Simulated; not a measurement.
# LiCl (Fm-3m): phonons and vibrational spectra, part 2 of 2

How does LiCl (Fm-3m) vibrate, and is this structure a minimum?

DFT PBE, scalar-relativistic, plane waves, PAW.

So far. Step 3 (Relaxing to small forces for the phonons): The forces vanish by symmetry and the pressure is 0.003 GPa, within the tolerances set. The cell now holds 17.08 Å³/atom. The relaxed cell has a = 5.150 Å (conventional setting).

The database entry behind the starting cell differs from later determinations by our own check (0.1 to 0.3 % short, probably kX units), so it need not match the best structure at ambient conditions.

### 4. Linear response at the zone centre

The zone centre is the only wavevector solved here; it holds the modes that light can see, as far as symmetry allows. The response to a homogeneous field gives the Born charges and the dielectric tensor.

The input, input.yaml:

```yaml
crystal:
  lattice:
    - [0.0, 2.5751358477, 2.5751358477]
    - [2.5751358477, 0.0, 2.5751358477]
    - [2.5751358477, 2.5751358477, 0.0]
  atoms:
    - { symbol: Li, position: [0.0, 0.0, 0.0] }
    - { symbol: Cl, position: [0.5, 0.5, 0.5] }
kpoints:
  mp_grid: { grid: [8, 8, 8] }
hamiltonian:
  xc: pbe
scf:
  occupations: { method: fixed }
output:
  eigenvalues: true
phonons:
  method: dfpt
  dielectric: true
  rigid_motions: translations
```

Command:

```bash
$ dft run input.yaml --threads 4 --pin off --max-ram 7168MiB --backend cpu --events-out ev --progress --plain --runs-dir out
```

Numbers of over 12 decimals in the logs are rounded to 6 here.

What it wrote:

```text
[...]
Crystal: 2 atoms, lattice volume = 34.153 Å³
Basis set: ecut = 420 eV, 645 PW (Γ), exchange–correlation on 50×50×50 points (8 copies of the dense FFT grid, shifted against one another)
Bands: 9, of which v1, the nominal top of the filled ones, is band 5 counted from 1 (4 counted from 0)
Symmetry: 48 space group operations
k-points: 59 of 512 (irreducible under 8 space group operations, time reversal used)
[...]
SCF iter   1: F=—  HF=-1287.833988 eV  |F-HF|=—  |Δ(HF+E_count)|=         —  Δρ=2.05e-4  dr2=1.23e-5  ethr=1.77e-3  ⟨swp⟩=5.3  Hψ=3332  notcnv=0  defer=86
[...]
SCF iter   8: F=-1287.833896 eV  HF=-1287.833896 eV  |F-HF|=1.00e-11  |Δ(HF+E_count)|=  1.13e-10  Δρ=1.67e-7  dr2=1.46e-11  ethr=1.00e-12  ⟨swp⟩=7.7  Hψ=2903  notcnv=0
SCF 1 converged in 8 iterations: F = -1287.833896 eV  dr2 = 1.46e-11
[...]
DFPT response loops at Γ: preconditioner auto → none (the input reference at scf.mixing.eps_inf says where Resta's filter doesn't serve); β = 0.50; Broyden in place of MSR1
SCF converged after 8 iterations
Free energy (F): -1287.833896 eV
[...]
Internal energy: -1287.833896 eV  (E = F + TS)
E sigma→0 (E₀):  -1287.833896 eV
Fermi energy:    1.601194 eV
[...]
--- Band table (eV; the first three rows and the last of 59) ---
[...]
--- Phonons (Γ-DFPT): 2 representative perturbations + reference, on 59 of 512 k-points (Σ response iterations 8) ---
  k mesh reduced under 8 symmetry operations, with k and −k counted as one. Each operation leaves every solved perturbation unchanged. A smaller set is not considered because the run solves the response to a homogeneous field
  ASR residual: 1.284e-4 → 0.000e0 eV/Å²; symmetrization residual: 4.654e-7 eV/Å²
  ASR residual per site (eV/Å²): 1.17e-4 1.28e-4
  Γ frequencies (cm⁻¹): 0.00 0.00 0.00 166.97 166.97 166.97
  ε∞ (high-frequency dielectric tensor):
        2.944297     0.000000     0.000000
       -0.000000     2.944297    -0.000000
        0.000000     0.000000     2.944297
  ε⁰ (static dielectric tensor: ions relaxed, cell fixed):
       15.499346     0.000000    -0.000000
        0.000000    15.499346     0.000000
       -0.000000     0.000000    15.499346
  ε⁰ − ε∞ (ionic part):
       12.555049     0.000000    -0.000000
        0.000000    12.555049     0.000000
       -0.000000     0.000000    12.555049
  softest optical mode at Γ: 166.97 cm⁻¹; the repairs (sum rule, projections) moved no ω² at Γ by more than (2.17 cm⁻¹)²
  Born effective charges Z* (e; rows j = field, columns β = displacement):
    site 0:
         1.18745    0.00000   -0.00000
        -0.00000    1.18745    0.00000
         0.00000    0.00000    1.18745
    site 1:
        -1.18745   -0.00000    0.00000
         0.00000   -1.18745   -0.00000
         0.00000   -0.00000   -1.18745
  Z* charge neutrality: 1.393e-5 e pre-enforcement
  k-mesh period / interband length: 29.1 Å / 1.26 Å = 23.12 at k = (0.0000, 0.0000, -0.5000), direct gap 6.982 eV — 14 or more, which is no proof of convergence
  optical modes at Γ without the LO–TO term, one row a degenerate level:
      ω (cm⁻¹)  modes    IR ((D/Å)²/amu)
        166.97      3            16.8153
  optical modes at Γ + LO–TO along q̂ = [1.0000, 0.0000, 0.0000]:
      ω (cm⁻¹)  modes    IR ((D/Å)²/amu)
        166.97      2            11.2102
        383.10      1             5.6051
  optical modes at Γ + LO–TO along q̂ = [0.0000, 1.0000, 0.0000]:
      ω (cm⁻¹)  modes    IR ((D/Å)²/amu)
        166.97      2            11.2102
        383.10      1             5.6051
  optical modes at Γ + LO–TO along q̂ = [0.0000, 0.0000, 1.0000]:
      ω (cm⁻¹)  modes    IR ((D/Å)²/amu)
        166.97      2            11.2102
        383.10      1             5.6051
```

It took 2.4 s on 4 threads of Arm Neoverse V1, shared host; peak memory 0.35 GiB; 8.5 s of CPU time.

In the SCF lines HF is the Harris–Foulkes energy and dr2 the Hartree energy of the density residual, in eV; the loop may stop once dr2 is under the threshold and the program's other checks hold. Hψ counts applications of the Hamiltonian.

This step gave:

- sum-rule residual before enforcement: 1.28e-4 eV/Å²
- miss of the charge sum rule: 1.39e-5 e
- point group: m-3m
- highest optical mode at the zone centre (no LO-TO term): 167.0 cm⁻¹
- lowest optical zone-centre mode: 167.0 cm⁻¹
- mean high-frequency dielectric constant: 2.944
- largest Born charge (third of the trace): 1.188 e
- mean static dielectric constant: 15.50
- top of the zone-centre spectrum with the field: 383.1 cm⁻¹

Without the LO-TO term. Patterns of degenerate modes are one choice out of their space. Modes at Γ, with each element's share of the kinetic energy:

```
mode  frequency (cm⁻¹)  symmetry  Li %  Cl %
   1               0.0  acoustic    16    84
   2               0.0  acoustic    16    84
   3               0.0  acoustic    16    84
   4             167.0       T1u    84    16
   5             167.0       T1u    84    16
   6             167.0       T1u    84    16
```

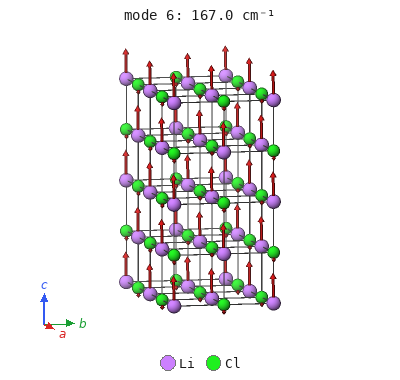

Displacement patterns of mode 6 at Γ; arrows are exaggerated. 2×1×2 conventional cells are drawn. Some periodic images of atoms are drawn too.

Optical modes at the zone centre, without and with the macroscopic field of the longitudinal modes; each column is sorted by frequency, so a row need not hold one and the same mode. Modes with and without the field, by row:

| rank among optical modes | no field (cm⁻¹) | q along (1, 0, 0) (cm⁻¹) |
| --- | --- | --- |
| 1 | 167 | 167 |
| 2 | 167 | 167 |
| 3 | 167 | 383.1 |

Born charge (rows field, columns displacement) (e), principal values of the symmetric part by kind of site:

| atom | atoms with these values | low | middle | high | mean |
| --- | --- | --- | --- | --- | --- |
| Li1 | 1 | 1.19 | 1.19 | 1.19 | 1.19 |
| Cl2 | 1 | -1.19 | -1.19 | -1.19 | -1.19 |

In full for Li1:

```
1.19 0.00 0.00
0.00 1.19 0.00
0.00 0.00 1.19
```

High-frequency dielectric tensor:

```
2.94 0.00 0.00
0.00 2.94 0.00
0.00 0.00 2.94
```

Static dielectric tensor (ions relaxed, fixed cell):

```
15.50  0.00  0.00
 0.00 15.50  0.00
 0.00  0.00 15.50
```

Transverse modes. Lines of the infrared spectrum (strongest = 100):

```
position (cm⁻¹)  label  relative intensity
            167    T1u                 100
```

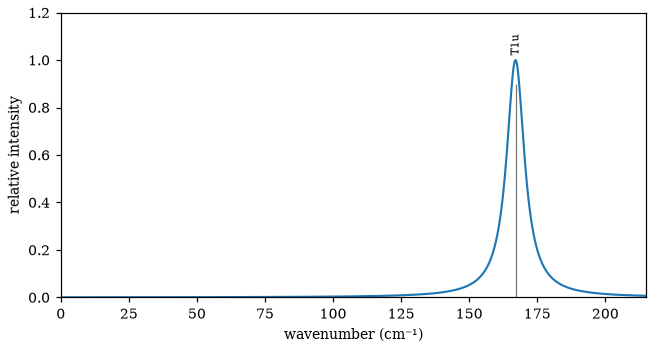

The infrared spectrum, broadened with Lorentzians of width 8 cm⁻¹; bars mark the lines.

Before it was imposed, the acoustic sum rule was missed by 1.3e-4 eV/Å² and the charge sum rule by 1.4e-5 e. Small misses are needed for a sound result but don't prove that mesh and cutoff are converged. The lowest optical mode is real, 167 cm⁻¹.

### 5. What came out

- space group after relaxation (within 0.01 Å): Fm-3m
- volume per atom: 17.1 Å³
- gap on the k-mesh: 6.26 eV
- highest optical mode at the zone centre (no LO-TO term): 167 cm⁻¹
- top of the zone-centre spectrum with the field: 383 cm⁻¹
- lowest optical zone-centre mode: 167 cm⁻¹
- mean high-frequency dielectric constant: 2.94
- mean static dielectric constant: 15.5
- largest Born charge (third of the trace): 1.19 e
- imaginary modes at Γ (the only wavevector solved): none

The structure is stable against zone-centre distortions, since no mode there is imaginary; other wavevectors were not solved, so zone-boundary instabilities are untested. Without the field, the optical modes at Γ form one degenerate level at 167 cm⁻¹. No dispersion was computed. The highest mode in this list at Γ, 167.0 cm⁻¹, is mostly motion of Li (84 % of the kinetic energy). With the macroscopic field of the longitudinal modes the top of the zone-centre spectrum lies at 383 cm⁻¹, against 167 cm⁻¹ without it. Lattice motion raises the mean dielectric constant from 2.944 to 15.50. The strongest infrared line is at 167 cm⁻¹. These are harmonic frequencies at zero temperature: anharmonic shifts, linewidths and thermal expansion are left out.

[Logs are printed without paths, hosts, clocks, repeated set-up lines and the standing remarks that a program may print on its own settings, such as how far it seeks lower states.]

[Hosts, paths, dates, database ids (printed as entryN), source tags and the programs' standing remarks are cut or masked in the printed files.]
